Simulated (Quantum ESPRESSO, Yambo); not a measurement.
# Mg2Ge (Fm-3m): G0W0 with Yambo, start to end, part 3 of 3

How does a plane-wave GW calculation on Mg2Ge (Fm-3m) run from the first input to the gap?

Quantum ESPRESSO 7.5 and Yambo 5.3.0; PBE and many-body steps on it, plane waves. Known limits of the many-body steps: not at the basis limit; exchange with frozen shells missing; no spin-orbit coupling; coarse k mesh.

So far. Step 3 (Bands along the symmetry lines): The gap is 0.132 eV, as in the run before at this level. Step 4 (Empty states on the mesh, 4×4×4 mesh, 47 bands): On this mesh the gap is 0.132 eV.

The database entry behind the starting cell differs from later determinations by our own check (0.1 to 0.3 % short, probably kX units), so it need not match the best structure at ambient conditions.

## 6. Screening and self-energy, 4×4×4 mesh, 47 bands, screening to 68 eV

G0W0 replaces the xc potential by the self-energy, built once from these orbitals. Only a window of levels is corrected, while the sums run over the empty bands that the input names.

This step: G0W0 on PBE, plane waves, norm-conserving pseudopotentials.

File gw1.in:

```
HF_and_locXC
gw0
dyson
ppa
em1d
rim_cut
RandQpts= 1000000
RandGvec= 1 RL
EXXRLvcs= 76 Ry
VXCRLvcs= 304 Ry
Chimod= "HARTREE"
% BndsRnXp
 1 | 47 |
%
NGsBlkXp= 5 Ry
% LongDrXp
 1 | 1 | 1 |
%
% GbndRnge
 1 | 47 |
%
DysSolver= "n"
ExtendOut
PPAPntXp= 27.21138 eV
% QPkrange
 1 | 8 | 14 | 22 |
%
```

Run with:

```bash
$ OMP_NUM_THREADS=1 mpirun -n 4 yambo -F gw1.in -J gw1 -C gw1 > gw1.log
```

The program printed:

```text
 Yambo, version 5.3.0

 [02] CORE Variables Setup
 =========================

  [... cell, symmetries and grids as in the set-up ...]

  [02.05] Energies & Occupations
  ==============================

  [X] === General ===
  [X] Electronic Temperature                        :  0.000000  0.000000 [eV K]
  [X] Bosonic    Temperature                        :  0.000000  0.000000 [eV K]
  [X] Finite Temperature mode                       : no
  [X] El. density                                   :  0.52419E+24 [cm-3]
  [X] Fermi Level                                   :  7.252643 [eV]

  [X] === Gaps and Widths ===
  [X] Conduction Band Min                           :  0.131851 [eV]
  [X] Valence Band Max                              :  0.000000 [eV]
  [X] Filled Bands                                  :  17
  [X] Empty Bands                                   :   18   47
  [X] Direct Gap                                    :  1.041697 [eV]
  [X] Direct Gap localized at k                     :  1
  [X] Indirect Gap                                  :  0.131851 [eV]
  [X] Indirect Gap between kpts                     :   1   7
  [X] Last valence band width                       :  2.718663 [eV]
  [X] 1st conduction band width                     :  2.647156 [eV]

 [03] Transferred momenta grid and indexing
 ==========================================

 IBZ Q-points                                      :   8
 BZ  Q-points                                      :   64

 K/Q-points units:
 rlu = crystal or reduced units; cc = cartesian coordinates; iku = interal k-units

 Q [1]          [rlu]:  0.000000  0.000000  0.000000
 Q [2]          [rlu]: -0.35706E-16 -0.79505E-17  0.25000
 Q [3]          [rlu]:  0.15901E-16  0.15901E-16 -0.50000
 Q [4]          [rlu]: -0.10433E-16  0.25000      0.25000
 Q [5]          [rlu]: -0.12489E-16  0.25000      0.50000
 Q [6]          [rlu]:  0.13632E-16  0.25000     -0.25000
 Q [7]          [rlu]:  0.20865E-16 -0.50000     -0.50000
 Q [8]          [rlu]:  0.250000 -0.500000 -0.250000

 [04] Coloumb potential Random Integration (RIM)
 ===============================================

  [04.01] RIM initialization
  ==========================

  * Diagonal components only detected *

  8 x (sBL volume)        :  0.070837 [a.u.]
  sBZ random points       :  1000000
  Points outside the sBZ  :   7968281
  RL volume               :  0.566695 [a.u.]
  Integrated volume       :  0.568951 [a.u.]

  [04.02] RIM integrals
  =====================

  Gamma point sphere radius             :  0.075053 [a.u.]
  Points outside the sphere             :   800476
  [Int_sBZ(q=0) 1/q^2]*(Vol_sBZ)^(-1/3) =:  7.776341
                                 should be <:  7.795600

  Summary of Coulomb integrals for non-metallic bands |Q|[au] RIM/Bare

  Q [1] 0.100000E-4 0.997530 * Q [2] 0.225734 1.069186
  Q [4] 0.260655 1.068537 * Q [6] 0.368622 1.029949
  Q [5] 0.432248 1.023412 * Q [3] 0.451468 1.020404
  Q [7] 0.521311 1.016961 * Q [8] 0.582843 1.014075

 [05] Dipoles
 ============

  [05.01] Setup: observables and procedures
  =========================================

 [06] Dynamic Dielectric Matrix (PPA)
 ====================================

 [WR./gw1//ndb.pp]---------------------------------------------------------------
  Brillouin Zone Q/K grids (IBZ/BZ)                :    8   64    8   64
  RL vectors                                       :   5961 [WF]
  Coulomb cutoff potential                         : none
  Electronic Temperature                           :  0.000000 [K]
  Bosonic    Temperature                           :  0.000000 [K]
  PPA    diel. fun.  energies                      : Perdew, Burke & Ernzerhof(X)+Perdew, Burke & Ernzerhof(C)
  wavefunctions                                    : Perdew, Burke & Ernzerhof(X)+Perdew, Burke & Ernzerhof(C)
  Global Gauge                                     : length
  X matrix size                                    :   89
  X band range                                     :    1   47
  X e/h energy range                               : -1.000000 -1.000000 [eV]
  X Time ordering                                  : R
  X Hxc Kernel                                     : HARTREE
  X Drude frequency                                :  0.000000  0.000000
  X poles                                          :  100.0000 [o/o]
  RL vectors in the sum                            :   5961
  [r,Vnl] included                                 : yes
  Field direction                                  :  0.577350E-5  0.577350E-5  0.577350E-5
  BZ energy Double Grid                            : no
  BZ energy DbGd points                            : 0
  BZ Q point size factor                           : -1.000000
  X Optical Averaged directions                    : none

 [07] Local Exchange-Correlation + Non-Local Fock
 ================================================

 [VXC] Plane waves :   39189
 [EXS] Plane waves :   4957

 QP @ state[ 1 ] K range:   1   8
 QP @ state[ 1 ] b range:  14  22

 [xc] Functional : Perdew, Burke & Ernzerhof(X)+Perdew, Burke & Ernzerhof(C)
 [xc] LIBXC used to calculate xc functional
  PP Number of Atomic Species                      :  2
  NLCC RL compoments                               :   39189
  PP Number of Atomic Species                      :  2
  NLCC RL compoments                               :   39189

 [xc] E_xc :  -25.80075 [Ha]
      E_xc :  -51.60151 [Ry]

  Local XC kind (lXC) : Perdew, Burke & Ernzerhof(X)+Perdew, Burke & Ernzerhof(C)
  Non-Local XC kind (nlXC) : Hartree-Fock

  Corrections @ K [1] :  [eV]
 <14|nlXC|14> = -17.46520 -0.17389E-16 <14|lXC|14> = -11.16766 -0.48698E-20
 <15|nlXC|15> = -12.69663 -0.43188E-17 <15|lXC|15> = -10.91722 -0.18881E-15
 <16|nlXC|16> = -12.69644 -0.64424E-17 <16|lXC|16> = -10.91715 -0.89760E-20
 <17|nlXC|17> = -12.69626  0.81767E-17 <17|lXC|17> = -10.91712 -0.56128E-20
 <18|nlXC|18> = -7.348225 -0.48981E-18 <18|lXC|18> = -10.91969 -0.20544E-19
 <19|nlXC|19> = -5.442138 -0.24111E-17 <19|lXC|19> = -9.674429 -0.37762E-15
 <20|nlXC|20> = -5.442250 -0.10286E-17 <20|lXC|20> = -9.674439 -0.63930E-20
 <21|nlXC|21> = -5.441776  0.13516E-17 <21|lXC|21> = -9.674258 -0.47217E-16
 <22|nlXC|22> = -3.742410  0.12738E-17 <22|lXC|22> = -8.746127 -0.94408E-16

  Corrections @ K [2] :  [eV]
 <14|nlXC|14> = -17.50376  0.33493E-17 <14|lXC|14> = -11.42816 -0.11981E-19
[...]
Corrections @ K [3] :  [eV]
[...]
Corrections @ K [4] :  [eV]
[...]
Corrections @ K [5] :  [eV]
[...]
[... 2 further k-points ...]
  Corrections @ K [8] :  [eV]
[...]
<18|nlXC|18> = -5.399863 -0.30678E-17 <18|lXC|18> = -8.864314  0.94427E-16
 <19|nlXC|19> = -4.656689  0.12597E-17 <19|lXC|19> = -9.248320 -0.82599E-16
 <20|nlXC|20> = -5.610903 -0.24631E-17 <20|lXC|20> = -10.06281  0.82606E-16
 <21|nlXC|21> = -5.610799  0.19130E-18 <21|lXC|21> = -10.06280 -0.38317E-16
 <22|nlXC|22> = -4.647043  0.11683E-17 <22|lXC|22> = -9.971330 -0.59007E-16

  [07.01] Hartree-Fock occupations report
  =======================================

  [Hartree-Fock] === General ===
  [Hartree-Fock] Electronic Temperature             :  0.000000  0.000000 [eV K]
  [Hartree-Fock] Bosonic    Temperature             :  0.000000  0.000000 [eV K]
  [Hartree-Fock] Finite Temperature mode            : no
  [Hartree-Fock] El. density                        :  0.52419E+24 [cm-3]
  [Hartree-Fock] Fermi Level                        :  7.252643 [eV]

  [Hartree-Fock] === Gaps and Widths ===
  [Hartree-Fock] Conduction Band Min                :  3.418216 [eV]
  [Hartree-Fock] Valence Band Max                   : -1.779132 [eV]
  [Hartree-Fock] Filled Bands                       :  17
  [Hartree-Fock] Empty Bands                        :   18   47
  [Hartree-Fock] Direct Gap                         :  6.392294 [eV]
  [Hartree-Fock] Direct Gap localized at k          :  1
  [Hartree-Fock] Indirect Gap                       :  5.197348 [eV]
  [Hartree-Fock] Indirect Gap between kpts          :   1   7
  [Hartree-Fock] Last valence band width            :  3.161641 [eV]
  [Hartree-Fock] 1st conduction band width          :  2.825242 [eV]

 [08] Dyson equation: Newton solver
 ==================================

  [08.01] G0W0 (W PPA)
  ====================

  [  GW  ] Bands range     :    1   47
  [GW/PPA] G damping       :  0.100000 [eV]

  QP @ state[ 1 ] K range:   1   8
  QP @ state[ 1 ] b range:  14  22

   Sc/G bands                                       :    1   47
   Sc/G damping                                     :  0.100000 ev
   Sc bands terminator                              : no
   Sx RL components                                 :   4957

   QP @ state[ 1 ] K range                          :   1   8
   QP @ state[ 1 ] b range                          :  14  22
   GF energies kind                                 : Perdew, Burke & Ernzerhof(X)+Perdew, Burke & Ernzerhof(C)
   GF WF`s kind                                     : Perdew, Burke & Ernzerhof(X)+Perdew, Burke & Ernzerhof(C)
   Xs energies kind                                 : Perdew, Burke & Ernzerhof(X)+Perdew, Burke & Ernzerhof(C)
   Xs WF`s kind                                     : Perdew, Burke & Ernzerhof(X)+Perdew, Burke & Ernzerhof(C)

 [11] Game Over & Game summary
```

This step gave:

```
G0W0 gap on the mesh                         : 0.6519 eV
starting gap on the mesh                     : 0.1319 eV
k of the valence top                         : 0, 0, 0
k of the conduction bottom                   : 0, -0.5, -0.5
least direct G0W0 gap on the computed points : 1.726 eV
Z at the valence top                         : 0.7780
Z at the conduction bottom                   : 0.7881
```

The gap on the mesh goes from 0.13 eV to 0.65 eV, a correction of +0.52 eV.

Limits: finite bands, cutoff and mesh; exchange with frozen shells missing; no spin-orbit coupling; coarse k mesh. v1 is the top filled band, c1 the lowest empty one. The levels before and after the correction (eV, zero at the valence-band top of each column):

```csv
,conduction bottom,valence top
Kohn-Sham,0.13,0.00
G0W0,0.65,0.00
```

```csv
,level,energy (eV)
Kohn-Sham,Γ v3-v1,0.000
Kohn-Sham,Γ c1,1.042
Kohn-Sham,Γ c2-c3,2.808
Kohn-Sham,(0 -0.5 -0.5) v3,-4.550
Kohn-Sham,(0 -0.5 -0.5) v2-v1,-2.022
Kohn-Sham,(0 -0.5 -0.5) c1,0.132
Kohn-Sham,(0 -0.5 -0.5) c2,0.539
Kohn-Sham,(0 -0.5 -0.5) c3,7.925
G0W0,Γ v3-v1,0.000
G0W0,Γ c1,1.726
G0W0,Γ c2-c3,3.712
G0W0,(0 -0.5 -0.5) v3,-4.648
G0W0,(0 -0.5 -0.5) v2-v1,-2.060
G0W0,(0 -0.5 -0.5) c1,0.652
G0W0,(0 -0.5 -0.5) c2,1.306
G0W0,(0 -0.5 -0.5) c3,8.478
```

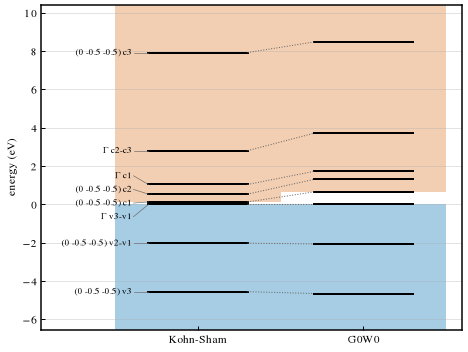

Levels before and after the correction. Shaded: valence and conduction bands.

## 7. Where the time went

Times are wall times on the hardware named with each run, good to a factor of about two.

```csv
step,time,memory (GiB)
ground state,8.4 s,0.3
bands along the symmetry lines,6.3 s,0.24
empty states on the mesh,3.5 s,0.26
```

## 8. Outcome

```json
{
  "PBE gap": "0.13 eV, indirect",
  "G0W0 gap on the mesh": "0.65 eV",
  "GW settings": "4×4×4 mesh, 47 bands, screening to 68 eV, Godby-Needs plasmon pole",
  "known limits": "not at the basis limit; exchange with frozen shells missing; no spin-orbit coupling; coarse k mesh"
}
```

What this shows: G0W0 moves the gap on the mesh from 0.13 eV to 0.65 eV (+0.52 eV), with Z of 0.78 and 0.79 at the edges. The dearest step here is «screening and self-energy». Bands and cutoff are finite, so the gap is not at the basis limit. The miss can reach some tenths of an eV and take either sign; the mesh is an error of its own. The 4×4×4 mesh is coarse for this cell, which bears on the long-range parts of exchange and screening. The norm-conserving file of at least one element keeps a d shell over frozen s and p shells of the same row. Exchange with those shells is missing from the self-energy, an error of 0.3 to 0.9 eV in cases checked, whose sign depends on which edge lies on those atoms. The many-body steps are scalar-relativistic: spin-orbit coupling is not in them.

[Paths, hosts, dates, memory and timing lines, banners, echoed tables and standing remarks are left out of the program output.]

[Logs are printed without paths, hosts, clocks, repeated set-up lines and the standing remarks that a program may print on its own settings, such as how far it seeks lower states.]

[Runs of the session that timed out or met a known fault of the program may be left out.]

[Hosts, paths, dates, database ids (printed as entryN), source tags and the programs' standing remarks are cut or masked in the printed files.]
